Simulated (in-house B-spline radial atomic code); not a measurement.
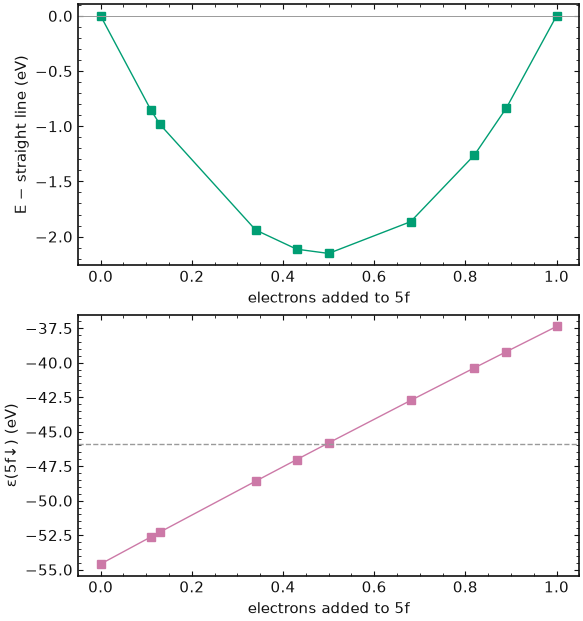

All numbers are computed, not measured: scalar-relativistic (spin-free one-electron X2C) PW91, spin-polarised, spherical fractional occupations, Fermi nucleus, basis-set limit (an in-house B-spline radial code). The occupation of the 5f shell is varied from Lr⁴⁺ ([Rn] 5f13 (high spin)) to Lr³⁺ ([Rn] 5f14), with spherical fractional occupations. The plot shows the total energy less the straight line between the end points, and the eigenvalue of 5f↓ (the dashed line is minus the energy to take the whole electron out).

Is the energy convex or concave in the occupation, and by how much?

The curve is convex (below the straight line), with the largest deviation among the points computed, −2.15 eV, at 0.5. The end points differ by 45.9 eV, the energy to take the electron out. The eigenvalue, which is the slope of the energy (Janak's theorem), moves from −54.6 eV at 0 to −37.4 eV at 1; for a straight line it would stay constant, and a parabola would sag by an eighth of this change, scaled to a whole electron, 2.15 eV. Convexity is the mark of the delocalisation error, which puts fractional charges too low; for p, d and f shells the spherical spreading of the fraction adds to it.

Timing: 10 timed runs behind this needed 0.18 to 0.29 s of wall time each (median 0.19 s), on one thread (processor not recorded).
